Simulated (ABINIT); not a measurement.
# Beyond one shot: CsCu2I3 (Cmcm)

Wanted: G0W0 and self-consistent gaps of CsCu2I3 (Cmcm), with the cost of the cycles.

Main program and level: ABINIT 10.8.3; LDA and many-body steps on it, plane waves.

In doubt: a PseudoDojo file used here is known to give poor structures and forces, which bears on pressures, cells, forces and phonons.

## 1. Starting point

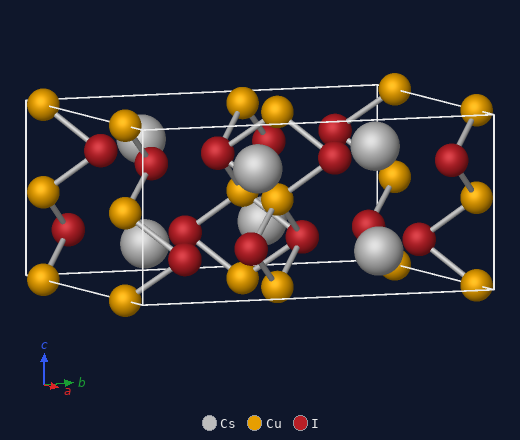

Start, viewed slightly off an axis; caesium light grey, copper orange, iodine red. This picture shows the conventional cell, with its axes. Some periodic images of atoms are drawn too.

The cell and positions come from the Crystallography Open Database and are kept as given unless a step says otherwise. Spin-orbit coupling is left out unless a step names it.

## 2. Empty states on the mesh, 1×1×2 mesh, 382 bands

This step: ABINIT 10.8.3; DFT, LDA, plane waves, norm-conserving pseudopotentials.

The sums over transitions need many empty states on a uniform mesh; this step solves for them.

Contents of run.abi:

```
acell 3*1.0 Angstrom
rprim 
  5.273950000000 -6.586250000000 0.000000000000
  5.273950000000 6.586250000000 0.000000000000
  0.000000000000 0.000000000000 6.097180000000
ntypat 3
znucl 55 29 53
natom 12
typat 1 1 2 2 2 2 3 3 3 3 3 3
xred 
  0.327800000000 0.672200000000 0.250000000000
  0.672200000000 0.327800000000 0.750000000000
  0.851000000000 0.851000000000 0.000000000000
  0.149000000000 0.149000000000 0.500000000000
  0.149000000000 0.149000000000 0.000000000000
  0.851000000000 0.851000000000 0.500000000000
  0.879600000000 0.120400000000 0.250000000000
  0.120400000000 0.879600000000 0.750000000000
  0.836000000000 0.598000000000 0.250000000000
  0.164000000000 0.402000000000 0.750000000000
  0.598000000000 0.836000000000 0.750000000000
  0.402000000000 0.164000000000 0.250000000000
pp_dirpath "pseudos"
pseudos "Cs.upf, Cu.upf, I.upf"
ecut 38
ngkpt 1 1 2
nshiftk 1
shiftk 0 0 0
kptopt 1
chksymbreak 0
iscf -2
irdden 1
istwfk *1
nband 382
nbdbuf 34
tolwfr 1e-09
nstep 60
prtvol 0
indata_prefix "in"
outdata_prefix "out"
tmpdata_prefix "tmp"
```

Started as:

```console
> OMP_NUM_THREADS=1 mpirun -n 32 abinit run.abi > log
```

Numbers of over 12 decimals in the logs are rounded to 6 here.

The program printed:

```text
.Version 10.8.3 of ABINIT. v10.8.2 released Aug 2026.

 Symmetries : space group Cm c m (# 63); Bravais oC (1-face-center ortho.)
[... echo of the input left out ...]
== DATASET  1 ==================================================================
-   mpi_nproc: 32, omp_nthreads: 1 (-1 if OMP is not activated)
-    --> not optimal distribution: autoparal keyword recommended in input file <--

--- !DatasetInfo
iteration_state: {dtset: 1, }
dimensions: {natom: 12, nkpt: 2, mband: 382, nsppol: 1, nspinor: 1, nspden: 1, mpw: 32052, }
[...]
1.55133    1.55403    1.55633    1.55914    1.55964    1.56328    1.56520    1.58050
   1.58191    1.58335    1.58725    1.59069    1.59153    1.60168    1.60312    1.60805
   1.61138    1.61772    1.62535    1.62770    1.63236    1.64571
 prteigrs : prtvol=0 or 1, do not print more k-points.

== END DATASET(S) ==============================================================
================================================================================

 -outvars: echo values of variables after computation  --------
            nband         382
             nkpt           2
          spgroup          63
 [... the other variables as echoed above ...]

 Calculation completed.
```

Elapsed: 22 min, on 32 MPI ranks of AMD EPYC 7R43, shared host; peak memory 4 GiB.

Numbers from this step:

```
gap                                                           : 1.751 eV
k of the valence top                                          : 0, 0, 0
k of the conduction bottom                                    : 0, 0, 0
least direct gap                                              : 1.751 eV
k points computed                                             : 2
lowest point of the top converged band, above the valence top : 37.89 eV
```

On this mesh the gap is 1.751 eV.

The density comes from a self-consistent run that is not shown.

## 3. Screening, 1×1×2 mesh, 348 bands, screening to 106.1 eV

The RPA dielectric matrix is built and inverted for each q.

This step: RPA screening on LDA, plane waves, norm-conserving pseudopotentials.

Edit run.abi of step 2 so:

```diff
@@ -30,10 +30,11 @@
 chksymbreak 0
-iscf -2
-irdden 1
 istwfk *1
-nband 382
-nbdbuf 34
-tolwfr 1e-09
-nstep 60
-prtvol 0
+occopt 1
+irdwfk 1
+optdriver 3
+nband 348
+ecuteps 3.9
+inclvkb 2
+awtr 1
+symchi 1
 indata_prefix "in"
```

The program printed:

```text
.Version 10.8.3 of ABINIT. v10.8.2 released Aug 2026.

 Symmetries : space group Cm c m (# 63); Bravais oC (1-face-center ortho.)
[... echo of the input left out ...]
== DATASET  1 ==================================================================
-   mpi_nproc: 32, omp_nthreads: 1 (-1 if OMP is not activated)

--- !DatasetInfo
iteration_state: {dtset: 1, }
dimensions: {natom: 12, nkpt: 2, mband: 348, nsppol: 1, nspinor: 1, nspden: 1, mpw: 32052, }
cutoff_energies: {ecut:  38.0, pawecutdg:  -1.0, }
electrons: {nelect:   1.36000000E+02, charge:   0.00000000E+00, occopt:   1.00000000E+00, tsmear:   1.00000000E-02, }

 SCREENING: Calculation of the susceptibility and dielectric matrices

 Based on a program developped by R.W. Godby, V. Olevano, G. Onida, and L. Reining.
 Incorporated in ABINIT by V. Olevano, G.-M. Rignanese, and M. Torrent.
.Using double precision arithmetic ; gwpc =  8

[... cell and pseudopotentials left out ...]
--------------------------------------------------------------------------------

 ==== K-mesh for the wavefunctions ====
 Number of points in the irreducible wedge :     2
[... list of points left out ...]
 Together with  8 symmetry operations and time-reversal symmetry
 yields     2 points in the full Brillouin Zone.

 ==== Q-mesh for the screening function ====
 Number of points in the irreducible wedge :     2
[... list of points left out ...]
 Together with  8 symmetry operations and time-reversal symmetry
 yields     2 points in the full Brillouin Zone.

 setmesh: FFT mesh size selected  =    64x   64x   48
          total number of points  =       196608

 vcoul_init : cutoff-mode = AUXILIARY_FUNCTION
 q-points for optical limit:   1
     1)      0.000010    0.000020    0.000030

- screening: taking advantage of time-reversal symmetry
- Maximum band index for partially occupied states nbvw = 68
- Remaining bands to be divided among processors   nbcw = 280
- Number of bands treated by each node ~8

 Number of electrons calculated from density =  136.0000; Expected =  136.0000
 average of density, n =  0.047578
 r_s =    1.7120
 omega_plasma =   21.0407 [eV]

 calculating chi0 at frequencies [eV] :
  1    0.000000E+00    0.000000E+00
  2    0.000000E+00    2.104070E+01

--------------------------------------------------------------------------------
  q-point number  1        q = ( 0.000000, 0.000000, 0.000000) [r.l.u.]
--------------------------------------------------------------------------------
[... chi0 elements left out ...]
 For q-point:  0.000010 0.000020 0.000030
  dielectric constant =   6.7364
  dielectric constant without local fields =   7.6443

  Average fulfillment of the sum rule on Im[epsilon] for q-point    1 :     49.70  [%]
[... wings left out ...]
  q-point number  2        q = ( 0.000000, 0.000000, 0.500000) [r.l.u.]
--------------------------------------------------------------------------------
[... chi0 elements left out ...]
  Average fulfillment of the sum rule on Im[epsilon] for q-point    2 :     51.72  [%]

== END DATASET(S) ==============================================================
================================================================================

 -outvars: echo values of variables after computation  --------
           etotal      0.0000000000E+00
            nband         348
             nkpt           2
          spgroup          63
 [... the other variables as echoed above ...]

 Calculation completed.
```

Run time: 4.3 min. Hardware: 32 MPI ranks; peak memory 45 GiB.

Numbers from this step:

```
ε∞ with local fields, on this mesh, along the program's q direction : 6.736
the same without local fields                                       : 7.644
plasma frequency                                                    : 21.04 eV
plane waves in the screening matrix                                 : 1029
```

Local fields lower ε∞ by 12 %. On a Γ-centred mesh this coarse the value itself is usually too large, while a short band sum pulls it down.

## 4. G0W0

The self-energy is evaluated for the states that the input lists, and the levels follow from it, in one-shot runs by the linearised quasiparticle equation.

This step: G0W0 on LDA, plane waves, norm-conserving pseudopotentials.

Edit run.abi of step 3 so:

```diff
@@ -33,8 +33,15 @@
 irdwfk 1
-optdriver 3
+optdriver 4
 nband 348
+gwcalctyp 0
+ecutsigx 38
+symsigma 1
+nkptgw 1
+kptgw 
+  0.0000000000 0.0000000000 0.0000000000
+bdgw 
+  67 70
 ecuteps 3.9
-inclvkb 2
-awtr 1
-symchi 1
+irdscr 1
+ppmodel 1
 indata_prefix "in"
```

The program printed:

```text
.Version 10.8.3 of ABINIT. v10.8.2 released Aug 2026.

 Symmetries : space group Cm c m (# 63); Bravais oC (1-face-center ortho.)
[... echo of the input left out ...]
== DATASET  1 ==================================================================
-   mpi_nproc: 32, omp_nthreads: 1 (-1 if OMP is not activated)

--- !DatasetInfo
iteration_state: {dtset: 1, }
dimensions: {natom: 12, nkpt: 2, mband: 348, nsppol: 1, nspinor: 1, nspden: 1, mpw: 32052, }
cutoff_energies: {ecut:  38.0, pawecutdg:  -1.0, }
electrons: {nelect:   1.36000000E+02, charge:   0.00000000E+00, occopt:   1.00000000E+00, tsmear:   1.00000000E-02, }

 SIGMA: Calculation of the GW corrections

 Based on a program developped by R.W. Godby, V. Olevano, G. Onida, and L. Reining.
 Incorporated in ABINIT by V. Olevano, G.-M. Rignanese, and M. Torrent.
.Using double precision arithmetic ; gwpc =  8

[... cell and pseudopotentials left out ...]
--------------------------------------------------------------------------------

 ==== K-mesh for the wavefunctions ====
 Number of points in the irreducible wedge :     2
[... list of points left out ...]
 Together with  8 symmetry operations and time-reversal symmetry
 yields     2 points in the full Brillouin Zone.

 ==== Q-mesh for screening function ====
 Number of points in the irreducible wedge :     2
[... list of points left out ...]
 Together with  8 symmetry operations and time-reversal symmetry
 yields     2 points in the full Brillouin Zone.

 vcoul_init : cutoff-mode = AUXILIARY_FUNCTION
 q-points for optical limit:   1
     1)      0.000010    0.000020    0.000030
 setmesh: FFT mesh size selected  =    90x   90x   64
          total number of points  =       518400

 Number of electrons calculated from density =  136.0000; Expected =  136.0000
 average of density, n =  0.047578
 r_s =    1.7120
 omega_plasma =   21.0407 [eV]

 === KS Band Gaps ===
  >>>> For spin  1
   Minimum direct gap =   1.7508 [eV], located at k-point      :   0.0000  0.0000  0.0000
   Fundamental gap    =   1.7508 [eV], Top of valence bands at :   0.0000  0.0000  0.0000
                                       Bottom of conduction at :   0.0000  0.0000  0.0000
 SIGMA fundamental parameters:
 PLASMON POLE MODEL  1
 number of plane-waves for SigmaX                31935
 number of plane-waves for SigmaC and W           1029
 number of plane-waves for wavefunctions         31935
 number of bands                                   348
 number of independent spin polarizations            1
 number of spinorial components                      1
 number of k-points in IBZ                           2
 number of q-points in IBZ                           2
 number of symmetry operations                       8
 number of k-points in BZ                            2
 number of q-points in BZ                            2
 number of frequencies for dSigma/dE                 9
 frequency step for dSigma/dE [eV]                0.25
 number of omega for Sigma on real axis              0
 max omega for Sigma on real axis  [eV]           0.00
 zcut for avoiding poles [eV]                     0.10

 EPSILON^-1 parameters (SCR file):
 dimension of the eps^-1 matrix on file           1029
 dimension of the eps^-1 matrix used              1029
 number of plane-waves for wavefunctions         31935
 number of bands                                   348
 number of q-points in IBZ                           2
 number of frequencies                               2
 number of real frequencies                          1
 number of imag frequencies                          1

 matrix elements of self-energy operator (all in [eV])

 Perturbative Calculation

--- !SelfEnergy_ee
iteration_state: {dtset: 1, }
kpoint     : [   0.000,    0.000,    0.000, ]
spin       : 1
KS_gap     :    1.751
QP_gap     :    2.926
Delta_QP_KS:    1.176
data: !SigmaeeData |
     Band     E0 <VxcDFT>   SigX SigC(E0)      Z dSigC/dE  Sig(E)    E-E0       E
       67   2.595 -23.043 -28.640   5.143   0.735  -0.361 -23.377  -0.334   2.261
       68   2.783 -22.700 -28.197   5.043   0.737  -0.357 -23.034  -0.334   2.449
       69   4.534  -8.947  -4.403  -3.506   0.810  -0.234  -8.106   0.841   5.375
       70   5.667 -10.038  -6.131  -3.097   0.805  -0.242  -9.386   0.653   6.320

== END DATASET(S) ==============================================================
================================================================================

 -outvars: echo values of variables after computation  --------
           etotal      0.0000000000E+00
            nband         348
             nkpt           2
          spgroup          63
 [... the other variables as echoed above ...]

 Calculation completed.
```

Elapsed: 16 s, on 32 MPI ranks; peak memory 13 GiB.

This step gave:

| Quantity | Value |
| --- | --- |
| G0W0 gap on the points computed | 2.926 eV |
| starting gap on the mesh | 1.751 eV |
| k of the valence top | 0, 0, 0 |
| k of the conduction bottom | 0, 0, 0 |
| Z at the valence top | 0.737 |
| Z at the conduction bottom | 0.81 |
| least direct G0W0 gap on the computed points | 2.926 eV |

The gap on the mesh goes from 1.75 eV to 2.93 eV, a correction of +1.18 eV.

## 5. evGW0, cycle 1

This step: evGW0 on LDA, plane waves, norm-conserving pseudopotentials.

Edit run.abi of step 4 so:

```diff
@@ -35,10 +35,12 @@
 nband 348
-gwcalctyp 0
+gwcalctyp 10
 ecutsigx 38
 symsigma 1
-nkptgw 1
+nkptgw 2
 kptgw 
   0.0000000000 0.0000000000 0.0000000000
+  0.0000000000 0.0000000000 0.5000000000
 bdgw 
-  67 70
+  25 90
+  25 90
 ecuteps 3.9
```

The program printed:

```text
.Version 10.8.3 of ABINIT. v10.8.2 released Aug 2026.

 Symmetries : space group Cm c m (# 63); Bravais oC (1-face-center ortho.)
[... echo of the input left out ...]
== DATASET  1 ==================================================================
-   mpi_nproc: 32, omp_nthreads: 1 (-1 if OMP is not activated)

--- !DatasetInfo
iteration_state: {dtset: 1, }
dimensions: {natom: 12, nkpt: 2, mband: 348, nsppol: 1, nspinor: 1, nspden: 1, mpw: 32052, }
cutoff_energies: {ecut:  38.0, pawecutdg:  -1.0, }
electrons: {nelect:   1.36000000E+02, charge:   0.00000000E+00, occopt:   1.00000000E+00, tsmear:   1.00000000E-02, }

 SIGMA: Calculation of the GW corrections

 Based on a program developped by R.W. Godby, V. Olevano, G. Onida, and L. Reining.
 Incorporated in ABINIT by V. Olevano, G.-M. Rignanese, and M. Torrent.
.Using double precision arithmetic ; gwpc =  8

[... cell and pseudopotentials left out ...]
--------------------------------------------------------------------------------

 ==== K-mesh for the wavefunctions ====
 Number of points in the irreducible wedge :     2
[... list of points left out ...]
 Together with  8 symmetry operations and time-reversal symmetry
 yields     2 points in the full Brillouin Zone.

 ==== Q-mesh for screening function ====
 Number of points in the irreducible wedge :     2
[... list of points left out ...]
 Together with  8 symmetry operations and time-reversal symmetry
 yields     2 points in the full Brillouin Zone.

 vcoul_init : cutoff-mode = AUXILIARY_FUNCTION
 q-points for optical limit:   1
     1)      0.000010    0.000020    0.000030
 setmesh: FFT mesh size selected  =    90x   90x   64
          total number of points  =       518400

 Number of electrons calculated from density =  136.0000; Expected =  136.0000
[...]
25    -5.677   -12.570    -5.677     6.892   -17.126     2.820     0.803    -0.246   -13.964    -1.394    -7.071    -7.467
       26    -5.655   -12.550    -5.655     6.895   -17.134     2.772     0.803    -0.246   -14.005    -1.454    -7.110    -7.414
       27    -5.632   -12.660    -5.632     7.028   -17.200     2.811     0.802    -0.247   -14.047    -1.387    -7.018    -7.381
[...]
--- !SelfEnergy_ee
iteration_state: {dtset: 1, }
kpoint     : [   0.000,    0.000,    0.500, ]
spin       : 1
KS_gap     :    2.904
QP_gap     :    4.159
Delta_QP_KS:    1.255
data: !SigmaeeData |
     Band     E_DFT   <VxcDFT>   E(N-1)  <Hhartree>   SigX  SigC[E(N-1)]    Z     dSigC/dE  Sig[E(N)]  DeltaE  E(N)_pert E(N)_diago
[...]
89     9.035    -9.896     9.035    18.931    -5.031    -3.757     0.801    -0.248    -9.008     0.888     9.923    10.143
       90     9.035    -9.896     9.035    18.931    -5.031    -3.757     0.801    -0.248    -9.008     0.888     9.923    10.143

 New Fermi energy :        1.451955E-01 Ha ,    3.950971E+00 eV

 === QP Band Gaps ===
  >>>> For spin  1
   Minimum direct gap =   3.2423 [eV], located at k-point      :   0.0000  0.0000  0.0000
   Fundamental gap    =   3.2423 [eV], Top of valence bands at :   0.0000  0.0000  0.0000
                                       Bottom of conduction at :   0.0000  0.0000  0.0000

 writing QP data on file : out_QPS

 Convergence of QP corrections
 >>>>> For spin  1 <<<<<
.  kptgw no:  1; Maximum DeltaE = (   0.000   0.000) for band index:  5
.  kptgw no:  2; Maximum DeltaE = (   0.653   0.000) for band index:  4

== END DATASET(S) ==============================================================
================================================================================

 -outvars: echo values of variables after computation  --------
           etotal      0.0000000000E+00
            nband         348
             nkpt           2
          spgroup          63
 [... the other variables as echoed above ...]

 Calculation completed.
```

It took 4.1 min on 32 MPI ranks; peak memory 63 GiB; 2.2 h of CPU time.

This step gave:

```
quasiparticle gap on the points computed              : 3.242 eV
gap of the density functional on the mesh             : 1.751 eV
k of the valence top                                  : 0, 0, 0
k of the conduction bottom                            : 0, 0, 0
Z at the valence top                                  : 0.737
Z at the conduction bottom                            : 0.81
least direct quasiparticle gap on the computed points : 3.242 eV
```

Against G0W0 in ABINIT (1×1×2 mesh, 348 bands, screening to 106.1 eV, Godby-Needs plasmon pole), the gap moves by +0.316 eV. This first cycle still uses the starting levels; it takes the full correction, at all points of the mesh, and its linearised value is 2.926 eV.

## 6. evGW0, cycle 2

The corrected levels of the last cycle go back in.

Edit run.abi of step 5 so:

```diff
@@ -48,2 +48,3 @@
 ppmodel 1
+irdqps 1
 indata_prefix "in"
```

The program printed:

```text
.Version 10.8.3 of ABINIT. v10.8.2 released Aug 2026.

 Symmetries : space group Cm c m (# 63); Bravais oC (1-face-center ortho.)
[... echo of the input left out ...]
== DATASET  1 ==================================================================
-   mpi_nproc: 32, omp_nthreads: 1 (-1 if OMP is not activated)

--- !DatasetInfo
iteration_state: {dtset: 1, }
dimensions: {natom: 12, nkpt: 2, mband: 348, nsppol: 1, nspinor: 1, nspden: 1, mpw: 32052, }
cutoff_energies: {ecut:  38.0, pawecutdg:  -1.0, }
[...]
writing QP data on file : out_QPS

 Convergence of QP corrections
 >>>>> For spin  1 <<<<<
.  kptgw no:  1; Maximum DeltaE = (   0.056  -0.006) for band index: 35
.  kptgw no:  2; Maximum DeltaE = (   0.086  -0.001) for band index: 25

== END DATASET(S) ==============================================================
================================================================================

 -outvars: echo values of variables after computation  --------
           etotal      0.0000000000E+00
            nband         348
             nkpt           2
          spgroup          63
 [... the other variables as echoed above ...]

 Calculation completed.
```

Elapsed: 4.3 min, on 32 MPI ranks; peak memory 62 GiB; 2.2 h of CPU time.

This step gave:

```
quasiparticle gap on the points computed              : 3.151 eV
gap of the density functional on the mesh             : 1.751 eV
k of the valence top                                  : 0, 0, 0
k of the conduction bottom                            : 0, 0, 0
least direct quasiparticle gap on the computed points : 3.151 eV
```

Against the cycle before, the gap moves by −0.091 eV.

(Continued in part 2 of 2.)

[Paths, hosts, dates, memory and timing lines, banners, echoed tables and standing remarks are left out of the program output.]

[Logs are printed without paths, hosts, clocks, repeated set-up lines and the standing remarks that a program may print on its own settings, such as how far it seeks lower states.]

[Runs of the session that timed out or met a known fault of the program may be left out.]

[Hosts, paths, dates, database ids (printed as entryN), source tags and the programs' standing remarks are cut or masked in the printed files.]

[G0W0 gaps are taken among the corrected bands and points alone; a level outside them can change the order at an edge.]

[Where the unnamed code stands beside ABINIT at settings called matched, ABINIT's density can come from a denser mesh and the files from another edition; pairs whose starting gaps differed by over 0.03 eV were left out, so agreement reads better than it is.]
